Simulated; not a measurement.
# Geometry relaxation, with input and output: SrTiSi₃O₃ (part 1 of 4)

The run: geometry relaxation of SrTiSi₃O₃ (interface cell, 48 atoms in the cell). Method and program: DFT PBE, scalar-relativistic, plane waves, PAW, no spin polarisation.

The structure derives from an entry of the Crystallography Open Database. It belongs to a series of runs on one base structure; here: film shifted by (0, 0) in the plane.

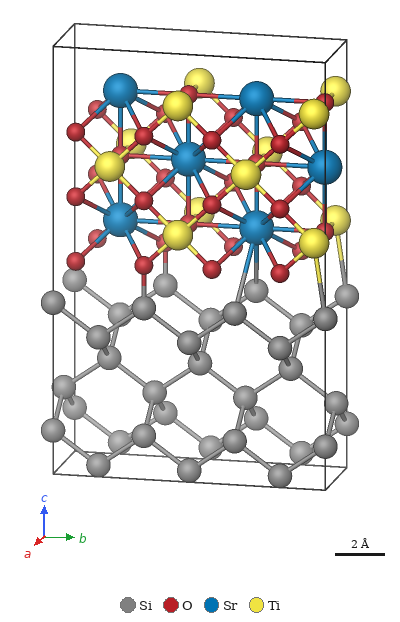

The input geometry (ball-and-stick view of the cell of the calculation, seen slightly off an axis).

Input
```yaml
crystal:
  lattice:
    - [3.8677061051, 0.0, 0.0]
    - [0.0, 11.6031183152, 0.0]
    - [0.0, 0.0, 18.3138980914]
  atoms:
    - { symbol: Si, position: [0.0, 0.1666666667, 0.0273016699] }
    - { symbol: Si, position: [0.0, 0.5, 0.0273016699] }
    - { symbol: Si, position: [0.0, 0.8333333333, 0.0273016699] }
    - { symbol: Si, position: [0.0, 0.0, 0.101968494] }
    - { symbol: Si, position: [0.0, 0.3333333333, 0.101968494] }
    - { symbol: Si, position: [0.0, 0.6666666667, 0.101968494] }
    - { symbol: Si, position: [-0.5, 0.0, 0.1766353181] }
    - { symbol: Si, position: [-0.5, 0.3333333333, 0.1766353181] }
    - { symbol: Si, position: [-0.5, 0.6666666667, 0.1766353181] }
    - { symbol: Si, position: [-0.5, -0.1666666667, 0.2513021422] }
    - { symbol: Si, position: [-0.5, 0.1666666667, 0.2513021422] }
    - { symbol: Si, position: [-0.5, 0.5, 0.2513021422] }
    - { symbol: Si, position: [-1.0, -0.1666666667, 0.3259689663] }
    - { symbol: Si, position: [-1.0, 0.1666666667, 0.3259689663] }
    - { symbol: Si, position: [-1.0, 0.5, 0.3259689663] }
    - { symbol: Si, position: [-1.0, -0.3333333333, 0.4006357904] }
    - { symbol: Si, position: [-1.0, 0.0, 0.4006357904] }
    - { symbol: Si, position: [-1.0, 0.3333333333, 0.4006357904] }
    - { symbol: O, position: [-1.0, 0.3333333333, 0.5005599021] }
    - { symbol: O, position: [-1.0, 0.8333333333, 0.5005599021] }
    - { symbol: O, position: [-1.0, 0.5833333333, 0.5005599021] }
    - { symbol: O, position: [-1.0, 1.0833333333, 0.5005599021] }
    - { symbol: Sr, position: [-1.5, 0.2083336751, 0.5760948322] }
    - { symbol: Sr, position: [-1.5, 0.7083336751, 0.5760948322] }
    - { symbol: Ti, position: [-1.0, 0.4583336751, 0.5760948322] }
    - { symbol: Ti, position: [-1.0, 0.9583336751, 0.5760948322] }
    - { symbol: O, position: [-1.5, 0.4583336751, 0.5760948322] }
    - { symbol: O, position: [-1.5, 0.9583336751, 0.5760948322] }
    - { symbol: O, position: [-1.0, 0.0833340168, 0.6516297622] }
    - { symbol: O, position: [-1.0, 0.5833340168, 0.6516297622] }
    - { symbol: O, position: [-1.0, 0.3333340168, 0.6516297622] }
    - { symbol: O, position: [-1.0, 0.8333340168, 0.6516297622] }
    - { symbol: Sr, position: [-1.5, -0.0416656415, 0.7271646922] }
    - { symbol: Sr, position: [-1.5, 0.4583343585, 0.7271646922] }
    - { symbol: Ti, position: [-1.0, 0.2083343585, 0.7271646922] }
    - { symbol: Ti, position: [-1.0, 0.7083343585, 0.7271646922] }
    - { symbol: O, position: [-1.5, 0.2083343585, 0.7271646922] }
    - { symbol: O, position: [-1.5, 0.7083343585, 0.7271646922] }
    - { symbol: O, position: [-1.0, -0.1666652998, 0.8026996223] }
    - { symbol: O, position: [-1.0, 0.3333347002, 0.8026996223] }
    - { symbol: O, position: [-1.0, 0.0833347002, 0.8026996223] }
    - { symbol: O, position: [-1.0, 0.5833347002, 0.8026996223] }
    - { symbol: Sr, position: [-1.5, -0.291664958, 0.8782345523] }
    - { symbol: Sr, position: [-1.5, 0.208335042, 0.8782345523] }
    - { symbol: Ti, position: [-1.0, -0.041664958, 0.8782345523] }
    - { symbol: Ti, position: [-1.0, 0.458335042, 0.8782345523] }
    - { symbol: O, position: [-1.5, -0.041664958, 0.8782345523] }
    - { symbol: O, position: [-1.5, 0.458335042, 0.8782345523] }
basis:
  ecutwfc: 420
kpoints:
  mp_grid: { grid: [7, 3, 2] }
hamiltonian:
  xc: pbe
scf:
  occupations: { method: gaussian, width: 0.05 }
output:
  forces: true
  stress: true
  eigenvalues: true
  populations: true
  write_density: true
  write_potential: true
  elf: true
  volumetric_format: npy
relax:
  adjacent_minimum: "off"
  f_tol: 0.02
  max_steps: 70
  cell: { fix: [a, b, gamma, alpha, beta], stress_tol: 0.15 }
```

Machine: 8 threads of Intel Xeon (Granite Rapids), 32 GiB of memory available, shared host.

Command:
```bash
dft run input.yaml --threads 8 --pin off --max-ram 20480MiB --backend cpu --events-out ev --progress --plain --runs-dir out
```

What the program printed
```
Engine: dft, x86_64-unknown-linux-gnu
Pseudopotentials: kind: paw
Pseudopotential: Si, paw, valence charge 4, recommended cutoff 420 eV (normal), Si.paw
Pseudopotential: O, paw, valence charge 6, recommended cutoff 420 eV (normal), O.paw
Pseudopotential: Sr, paw, valence charge 10, recommended cutoff 420 eV (normal), Sr.paw
Pseudopotential: Ti, paw, valence charge 12, recommended cutoff 420 eV (normal), Ti.paw
Functional definition: PBE
  parameter kappa = 0.804
  parameter beta = 0.06672455060314922
  exchange = pbe_x(kappa = kappa, mu = beta*pi^2/3)
  correlation = pbe_c(beta = beta)
Crystal: 48 atoms, lattice volume = 821.881 Å³
Basis set: ecut = 420 eV, 16151 PW (Γ), exchange–correlation on 54×160×250 points (8 copies of the dense FFT grid, shifted against one another)
Bands: 204, of which v1, the nominal top of the filled ones, is band 156 counted from 1 (155 counted from 0)
Symmetry: 2 space group operations
Space group: Pm (ITA 6), of the structure as read, at distance tolerance 9.4e-5 Å
k-points: 16 of 42 (time reversal used)
Non-local potential: Si, projectors of the file, l = 0: 2, l = 1: 2, l = 2: 2
Non-local potential: O, projectors of the file, l = 0: 2, l = 1: 2, l = 2: 1
Non-local potential: Sr, projectors of the file, l = 0: 3, l = 1: 2, l = 2: 2
Non-local potential: Ti, projectors of the file, l = 0: 3, l = 1: 2, l = 2: 3, l = 3: 1
PAW form: soft (Blöchl's): semilocal exchange-correlation on the pseudo side does not see the compensation charge
PAW one-centre angular grid: Si, 110 points (default); XC on 64 Gauss nodes
PAW one-centre angular grid: O, 110 points (default); XC on 64 Gauss nodes
PAW one-centre angular grid: Sr, 110 points (default); XC on 64 Gauss nodes
PAW one-centre angular grid: Ti, 590 points (default); XC on 64 Gauss nodes
Initial density: superposition of atomic densities (neutral atoms: chi_scale 0, normalization atom), corrected by the library's trained network
Initial wavefunctions: pseudopotential atomic-orbital guess
Functional: x = pbe(κ = 0.804, μ = 0.2195149727645171), c = pbe(β = 0.06672455060314922)
SCF iter   1: F=—  HF=-57956.346776 eV  |F-HF|=—  |Δ(HF+E_count)|=         —  Δρ=5.98e-3  dr2=1.56e0  ethr=1.77e-3  ⟨swp⟩=7.2  Hψ=15377  notcnv=0  defer=296
preconditioner: auto → LDOS  [metal: Δε(μ)=0.016 eV  Ē_g=10.262 eV  σ=0.050 eV  W_gap=0.18  n_scr=174 (ndim 8)  ℏωp=20.6 eV  f_vac=0.011  D(μ)=18.33/eV (n_scr^D=118)  β→1.0]
SCF iter   2: F=—  HF=-57956.397979 eV  |F-HF|=—  |Δ(HF+E_count)|=   5.12e-2  Δρ=6.89e-3  dr2=2.23e0  ethr=5.01e-4  ⟨swp⟩=2.1  Hψ=4496  notcnv=0  defer=608
SCF iter   3: F=—  HF=-57956.261517 eV  |F-HF|=—  |Δ(HF+E_count)|=   1.36e-1  Δρ=1.57e-3  dr2=5.26e-2  ethr=5.01e-4  ⟨swp⟩=2.0  Hψ=3116  notcnv=0  defer=608
SCF iter   4: F=—  HF=-57956.259101 eV  |F-HF|=—  |Δ(HF+E_count)|=   2.42e-3  Δρ=9.23e-4  dr2=2.09e-2  ethr=1.69e-5  ⟨swp⟩=1.8  Hψ=3841  notcnv=0  defer=605
SCF iter   5: F=—  HF=-57956.259317 eV  |F-HF|=—  |Δ(HF+E_count)|=   2.16e-4  Δρ=6.92e-4  dr2=9.13e-3  ethr=6.71e-6  ⟨swp⟩=2.0  Hψ=3849  notcnv=0  defer=605
SCF iter   6: F=—  HF=-57956.258872 eV  |F-HF|=—  |Δ(HF+E_count)|=   4.45e-4  Δρ=5.22e-4  dr2=3.93e-3  ethr=2.93e-6  ⟨swp⟩=2.0  Hψ=4531  notcnv=0  defer=605
SCF iter   7: F=—  HF=-57956.258532 eV  |F-HF|=—  |Δ(HF+E_count)|=   3.40e-4  Δρ=2.17e-4  dr2=1.09e-3  ethr=1.26e-6  ⟨swp⟩=2.0  Hψ=4692  notcnv=0  defer=605
SCF iter   8: F=—  HF=-57956.258505 eV  |F-HF|=—  |Δ(HF+E_count)|=   2.69e-5  Δρ=1.63e-4  dr2=5.26e-4  ethr=3.49e-7  ⟨swp⟩=1.9  Hψ=3075  notcnv=0  defer=605
SCF iter   9: F=—  HF=-57956.258485 eV  |F-HF|=—  |Δ(HF+E_count)|=   2.01e-5  Δρ=8.74e-5  dr2=1.69e-4  ethr=1.69e-7  ⟨swp⟩=2.0  Hψ=3916  notcnv=0  defer=605
SCF iter  10: F=—  HF=-57956.258474 eV  |F-HF|=—  |Δ(HF+E_count)|=   1.14e-5  Δρ=5.34e-5  dr2=6.56e-5  ethr=5.40e-8  ⟨swp⟩=2.0  Hψ=3961  notcnv=0  defer=605
SCF iter  11: F=—  HF=-57956.259254 eV  |F-HF|=—  |Δ(HF+E_count)|=   7.80e-4  Δρ=3.48e-5  dr2=1.94e-5  ethr=2.10e-8  ⟨swp⟩=2.0  Hψ=5111  notcnv=0  defer=611
SCF iter  12: F=—  HF=-57956.259253 eV  |F-HF|=—  |Δ(HF+E_count)|=   2.17e-7  Δρ=2.68e-5  dr2=1.16e-5  ethr=6.23e-9  ⟨swp⟩=2.0  Hψ=4566  notcnv=0  defer=615
SCF iter  13: F=—  HF=-57956.259253 eV  |F-HF|=—  |Δ(HF+E_count)|=   4.61e-7  Δρ=1.76e-5  dr2=5.70e-6  ethr=3.71e-9  ⟨swp⟩=2.0  Hψ=4449  notcnv=0  defer=615
SCF iter  14: F=—  HF=-57956.259253 eV  |F-HF|=—  |Δ(HF+E_count)|=   1.11e-7  Δρ=8.68e-6  dr2=1.46e-6  ethr=1.83e-9  ⟨swp⟩=2.0  Hψ=3145  notcnv=0  defer=615
SCF iter  15: F=—  HF=-57956.259253 eV  |F-HF|=—  |Δ(HF+E_count)|=   1.45e-8  Δρ=4.21e-6  dr2=2.17e-7  ethr=4.67e-10  ⟨swp⟩=2.0  Hψ=3342  notcnv=0  defer=615
SCF iter  16: F=-57956.259253 eV  HF=-57956.259253 eV  |F-HF|=2.72e-8  |Δ(HF+E_count)|=   1.06e-8  Δρ=1.77e-6  dr2=3.78e-8  ethr=3.21e-11  ⟨swp⟩=20.6  Hψ=30115  notcnv=0
SCF 1 converged in 16 iterations: F = -57956.259253 eV  dr2 = 3.78e-8
  greatest PAW one-centre occupation: 0.999 electrons in one spin orbital (limit 2), on the Ti atom at site 25 (counted from 0), in its partial waves of l = 0
relax step   1: F+E_penalty+E_count = -57956.25925281 eV  Δ(F+E_penalty+E_count) = +0.000e0 eV  max|allowed force component| = 3.345e0 eV/Å  Δτ_max = 0.0000 Å  P = -4.804 GPa  Ω = 821.881 Å³  fix = [a, b, alpha, beta, gamma]  reactions: a -1.694, b -4.844 GPa; alpha +0.008 GPa/rad  (16 SCF iters, dr2 threshold 1.00e-7 eV, accepted)
Crystal: 48 atoms, lattice volume = 796.152 Å³
Basis set: ecut = 420 eV, 15669 PW (Γ), exchange–correlation on 54×160×250 points (8 copies of the dense FFT grid, shifted against one another)
Initial density: handed on by an earlier stage of this run
Initial wavefunctions: those handed on with the density
SCF iter   1: F=—  HF=-57960.377965 eV  |F-HF|=—  |Δ(HF+E_count)|=         —  Δρ=1.42e-2  dr2=1.12e1  ethr=3.10e-3  ⟨swp⟩=5.9  Hψ=12502  notcnv=0  defer=221
preconditioner: auto → Kerker (q_TF=auto, 2.334 Å⁻¹)  [metal: Δε(μ)=0.008 eV  Ē_g=10.559 eV  σ=0.050 eV  W_gap=0.09  n_scr=182 (ndim 8)  ℏωp=20.9 eV  f_vac=0.006  D(μ)=8.87/eV (n_scr^D=32)]
SCF iter   2: F=—  HF=-57959.971436 eV  |F-HF|=—  |Δ(HF+E_count)|=   4.07e-1  Δρ=7.03e-3  dr2=4.57e0  ethr=3.10e-3  ⟨swp⟩=2.0  Hψ=3860  notcnv=0  defer=484
preconditioner: auto → Resta (q_TF=auto, 2.334 Å⁻¹)  ε∞=5.0  [insulator: Δε(μ)=0.051 eV  Ē_g=10.511 eV  σ=0.050 eV  W_gap=0.51  n_scr=182 (ndim 8)  ℏωp=20.9 eV  f_vac=0.006  D(μ)=8.73/eV (n_scr^D=30)  ε∞_Penn≈5.0]
SCF iter   3: F=—  HF=-57959.783777 eV  |F-HF|=—  |Δ(HF+E_count)|=   1.88e-1  Δρ=8.24e-3  dr2=3.04e0  ethr=1.46e-3  ⟨swp⟩=2.7  Hψ=6016  notcnv=0  defer=637
SCF iter   4: F=—  HF=-57959.696559 eV  |F-HF|=—  |Δ(HF+E_count)|=   8.72e-2  Δρ=2.83e-3  dr2=4.24e-1  ethr=9.75e-4  ⟨swp⟩=2.0  Hψ=2920  notcnv=0  defer=642
SCF iter   5: F=—  HF=-57959.685184 eV  |F-HF|=—  |Δ(HF+E_count)|=   1.14e-2  Δρ=1.02e-3  dr2=9.51e-2  ethr=1.36e-4  ⟨swp⟩=2.2  Hψ=2770  notcnv=0  defer=646
SCF iter   6: F=—  HF=-57959.681964 eV  |F-HF|=—  |Δ(HF+E_count)|=   3.22e-3  Δρ=3.76e-4  dr2=4.89e-3  ethr=3.05e-5  ⟨swp⟩=1.2  Hψ=2769  notcnv=0  defer=644
SCF iter   7: F=—  HF=-57959.681699 eV  |F-HF|=—  |Δ(HF+E_count)|=   2.65e-4  Δρ=1.88e-4  dr2=1.14e-3  ethr=1.57e-6  ⟨swp⟩=2.1  Hψ=3767  notcnv=0  defer=635
SCF iter   8: F=—  HF=-57959.681751 eV  |F-HF|=—  |Δ(HF+E_count)|=   5.12e-5  Δρ=6.10e-5  dr2=1.10e-4  ethr=3.66e-7  ⟨swp⟩=1.7  Hψ=3413  notcnv=0  defer=635
SCF iter   9: F=—  HF=-57959.681756 eV  |F-HF|=—  |Δ(HF+E_count)|=   5.33e-6  Δρ=1.97e-5  dr2=9.37e-6  ethr=3.52e-8  ⟨swp⟩=2.1  Hψ=3917  notcnv=0  defer=635
SCF iter  10: F=-57959.681757 eV  HF=-57959.681757 eV  |F-HF|=4.93e-7  |Δ(HF+E_count)|=   1.48e-6  Δρ=6.30e-6  dr2=1.06e-6  ethr=1.54e-9  ⟨swp⟩=25.3  Hψ=35848  notcnv=0
SCF 2 converged in 10 iterations: F = -57959.681757 eV  dr2 = 1.06e-6
[... from here on the iterations of each SCF are left out, up to the last one ...]
relax step   2: F+E_penalty+E_count = -57959.68175682 eV  Δ(F+E_penalty+E_count) = -3.423e0 eV  max|allowed force component| = 2.250e0 eV/Å  Δτ_max = 0.1939 Å  P = -2.515 GPa  Ω = 796.152 Å³  energy of the carried Pulay correction = +4.296e-2 eV  fix = [a, b, alpha, beta, gamma]  reactions: a -1.055, b -4.069 GPa; alpha +0.099 GPa/rad  (10 SCF iters, dr2 threshold 4.80e-6 eV, accepted)
[... from here on the SCF iterations and repeated set-up lines of each step are left out, up to the last step ...]
SCF 3 converged in 11 iterations: F = -57960.885019 eV  dr2 = 3.28e-6
relax step   3: F+E_penalty+E_count = -57960.88501916 eV  Δ(F+E_penalty+E_count) = -1.203e0 eV  max|allowed force component| = 1.760e0 eV/Å  Δτ_max = 0.1968 Å  P = +0.236 GPa  Ω = 782.604 Å³  energy of the carried Pulay correction = +6.613e-2 eV  fix = [a, b, alpha, beta, gamma]  reactions: a -0.435, b -2.019 GPa; alpha +0.088 GPa/rad  (11 SCF iters, dr2 threshold 4.80e-6 eV, accepted)
SCF 4 converged in 11 iterations: F = -57961.322280 eV  dr2 = 3.04e-6
relax step   4: F+E_penalty+E_count = -57961.32227990 eV  Δ(F+E_penalty+E_count) = -4.373e-1 eV  max|allowed force component| = 1.002e0 eV/Å  Δτ_max = 0.2000 Å  P = -0.407 GPa  Ω = 792.070 Å³  energy of the carried Pulay correction = +4.990e-2 eV  fix = [a, b, alpha, beta, gamma]  reactions: a -0.963, b -0.791 GPa; alpha -0.372 GPa/rad  (11 SCF iters, dr2 threshold 4.80e-6 eV, accepted)
SCF 5 converged in 12 iterations: F = -57961.592695 eV  dr2 = 2.99e-6
relax step   5: F+E_penalty+E_count = -57961.59269546 eV  Δ(F+E_penalty+E_count) = -2.704e-1 eV  max|allowed force component| = 8.200e-1 eV/Å  Δτ_max = 0.1738 Å  P = -1.224 GPa  Ω = 795.123 Å³  energy of the carried Pulay correction = +4.470e-2 eV  fix = [a, b, alpha, beta, gamma]  reactions: a -1.435, b -1.772 GPa; alpha -0.108 GPa/rad  (12 SCF iters, dr2 threshold 4.80e-6 eV, accepted)
SCF 6 converged in 10 iterations: F = -57961.735934 eV  dr2 = 3.15e-6
relax step   6: F+E_penalty+E_count = -57961.73593391 eV  Δ(F+E_penalty+E_count) = -1.432e-1 eV  max|allowed force component| = 5.127e-1 eV/Å  Δτ_max = 0.2000 Å  P = -1.005 GPa  Ω = 796.069 Å³  energy of the carried Pulay correction = +4.310e-2 eV  fix = [a, b, alpha, beta, gamma]  reactions: a -1.860, b -1.483 GPa; alpha -0.276 GPa/rad  (10 SCF iters, dr2 threshold 4.80e-6 eV, accepted)
SCF 7 converged in 8 iterations: F = -57961.775187 eV  dr2 = 3.43e-6
relax step   7: F+E_penalty+E_count = -57961.77518711 eV  Δ(F+E_penalty+E_count) = -3.925e-2 eV  max|allowed force component| = 2.187e-1 eV/Å  Δτ_max = 0.0442 Å  P = -1.130 GPa  Ω = 795.949 Å³  energy of the carried Pulay correction = +4.330e-2 eV  fix = [a, b, alpha, beta, gamma]  reactions: a -1.832, b -1.633 GPa; alpha -0.293 GPa/rad  (8 SCF iters, dr2 threshold 4.80e-6 eV, accepted)
SCF 8 converged in 11 iterations: F = -57961.779680 eV  dr2 = 2.37e-6
relax step   8: F+E_penalty+E_count = -57961.77967990 eV  Δ(F+E_penalty+E_count) = -4.493e-3 eV  max|allowed force component| = 3.026e-1 eV/Å  Δτ_max = 0.1414 Å  P = -1.013 GPa  Ω = 796.463 Å³  energy of the carried Pulay correction = +4.243e-2 eV  fix = [a, b, alpha, beta, gamma]  reactions: a -1.677, b -1.401 GPa; alpha -0.422 GPa/rad  (11 SCF iters, dr2 threshold 2.99e-6 eV, accepted)
SCF 9 converged in 10 iterations: F = -57961.804312 eV  dr2 = 1.26e-6
relax step   9: F+E_penalty+E_count = -57961.80431222 eV  Δ(F+E_penalty+E_count) = -2.463e-2 eV  max|allowed force component| = 1.581e-1 eV/Å  Δτ_max = 0.0818 Å  P = -1.101 GPa  Ω = 796.957 Å³  energy of the carried Pulay correction = +4.159e-2 eV  fix = [a, b, alpha, beta, gamma]  reactions: a -1.728, b -1.502 GPa; alpha -0.401 GPa/rad  (10 SCF iters, dr2 threshold 4.80e-6 eV, accepted)
SCF 10 converged in 11 iterations: F = -57961.819244 eV  dr2 = 1.03e-6
relax step  10: F+E_penalty+E_count = -57961.81924419 eV  Δ(F+E_penalty+E_count) = -1.493e-2 eV  max|allowed force component| = 1.296e-1 eV/Å  Δτ_max = 0.0601 Å  P = -0.957 GPa  Ω = 796.611 Å³  energy of the carried Pulay correction = +4.218e-2 eV  fix = [a, b, alpha, beta, gamma]  reactions: a -1.608, b -1.329 GPa; alpha -0.428 GPa/rad  (11 SCF iters, dr2 threshold 1.56e-6 eV, accepted)
SCF 11 converged in 10 iterations: F = -57961.828733 eV  dr2 = 7.46e-7
relax step  11: F+E_penalty+E_count = -57961.82873340 eV  Δ(F+E_penalty+E_count) = -9.489e-3 eV  max|allowed force component| = 1.343e-1 eV/Å  Δτ_max = 0.0543 Å  P = -0.985 GPa  Ω = 796.682 Å³  energy of the carried Pulay correction = +4.206e-2 eV  fix = [a, b, alpha, beta, gamma]  reactions: a -1.612, b -1.314 GPa; alpha -0.455 GPa/rad  (10 SCF iters, dr2 threshold 1.05e-6 eV, accepted)
SCF 12 converged in 10 iterations: F = -57961.833670 eV  dr2 = 4.38e-7
relax step  12: F+E_penalty+E_count = -57961.83367047 eV  Δ(F+E_penalty+E_count) = -4.937e-3 eV  max|allowed force component| = 1.196e-1 eV/Å  Δτ_max = 0.0309 Å  P = -0.940 GPa  Ω = 796.806 Å³  energy of the carried Pulay correction = +4.185e-2 eV  fix = [a, b, alpha, beta, gamma]  reactions: a -1.572, b -1.235 GPa; alpha -0.482 GPa/rad  (10 SCF iters, dr2 threshold 1.13e-6 eV, accepted)
SCF 13 converged in 13 iterations: F = -57961.842454 eV  dr2 = 3.42e-7
relax step  13: F+E_penalty+E_count = -57961.84245423 eV  Δ(F+E_penalty+E_count) = -8.784e-3 eV  max|allowed force component| = 2.554e-1 eV/Å  Δτ_max = 0.1296 Å  P = -0.812 GPa  Ω = 797.495 Å³  energy of the carried Pulay correction = +4.068e-2 eV  fix = [a, b, alpha, beta, gamma]  reactions: a -1.750, b -0.801 GPa; alpha -0.666 GPa/rad  (13 SCF iters, dr2 threshold 8.94e-7 eV, accepted)
SCF 14 converged in 8 iterations: F = -57961.858376 eV  dr2 = 2.32e-6
relax step  14: F+E_penalty+E_count = -57961.85837617 eV  Δ(F+E_penalty+E_count) = -1.592e-2 eV  max|allowed force component| = 1.330e-1 eV/Å  Δτ_max = 0.0176 Å  P = -0.799 GPa  Ω = 797.350 Å³  energy of the carried Pulay correction = +4.093e-2 eV  fix = [a, b, alpha, beta, gamma]  reactions: a -1.760, b -0.774 GPa; alpha -0.683 GPa/rad  (8 SCF iters, dr2 threshold 4.08e-6 eV, accepted)
SCF 15 converged in 10 iterations: F = -57961.866986 eV  dr2 = 7.80e-7
relax step  15: F+E_penalty+E_count = -57961.86698616 eV  Δ(F+E_penalty+E_count) = -8.610e-3 eV  max|allowed force component| = 1.685e-1 eV/Å  Δτ_max = 0.0518 Å  P = -0.953 GPa  Ω = 798.110 Å³  energy of the carried Pulay correction = +3.964e-2 eV  fix = [a, b, alpha, beta, gamma]  reactions: a -1.852, b -0.909 GPa; alpha -0.596 GPa/rad  (10 SCF iters, dr2 threshold 1.11e-6 eV, accepted)
SCF 16 converged in 8 iterations: F = -57961.812406 eV  dr2 = 8.45e-7
relax step  16: F+E_penalty+E_count = -57961.81240575 eV  Δ(F+E_penalty+E_count) = +5.458e-2 eV  max|allowed force component| = 4.621e-1 eV/Å  Δτ_max = 0.1384 Å  P = -0.620 GPa  Ω = 796.708 Å³  energy of the carried Pulay correction = +4.202e-2 eV  fix = [a, b, alpha, beta, gamma]  (8 SCF iters, dr2 threshold 1.77e-6 eV, rejected (line search))
SCF 17 converged in 17 iterations: F = -57961.864794 eV  dr2 = 2.40e-9
relax step  17: F+E_penalty+E_count = -57961.86479413 eV  Δ(F+E_penalty+E_count) = +2.192e-3 eV  max|allowed force component| = 1.812e-1 eV/Å  Δτ_max = 0.0549 Å  P = -0.868 GPa  Ω = 798.827 Å³  energy of the carried Pulay correction = +3.843e-2 eV  fix = [a, b, alpha, beta, gamma]  (17 SCF iters, rejected (line search))
SCF 18 converged in 15 iterations: F = -57961.873854 eV  dr2 = 2.57e-9
relax step  18: F+E_penalty+E_count = -57961.87385419 eV  Δ(F+E_penalty+E_count) = -6.868e-3 eV  max|allowed force component| = 8.785e-2 eV/Å  Δτ_max = 0.0267 Å  P = -0.858 GPa  Ω = 797.782 Å³  energy of the carried Pulay correction = +4.020e-2 eV  fix = [a, b, alpha, beta, gamma]  reactions: a -1.828, b -0.764 GPa; alpha -0.645 GPa/rad  (15 SCF iters, accepted)
SCF 19 converged in 12 iterations: F = -57961.868544 eV  dr2 = 2.78e-7
relax step  19: F+E_penalty+E_count = -57961.86854374 eV  Δ(F+E_penalty+E_count) = +5.310e-3 eV  max|allowed force component| = 1.195e-1 eV/Å  Δτ_max = 0.0470 Å  P = -0.795 GPa  Ω = 797.480 Å³  energy of the carried Pulay correction = +4.071e-2 eV  fix = [a, b, alpha, beta, gamma]  (12 SCF iters, dr2 threshold 4.82e-7 eV, rejected (line search))
SCF 20 converged in 15 iterations: F = -57961.873719 eV  dr2 = 4.00e-9
```

Run time: the PBE cell relaxation behind this (48 atoms in its input) needed 15 min of wall time on 8 threads of Intel Xeon 6975P-C (Granite Rapids). The machine was shared, and the program was a development build.
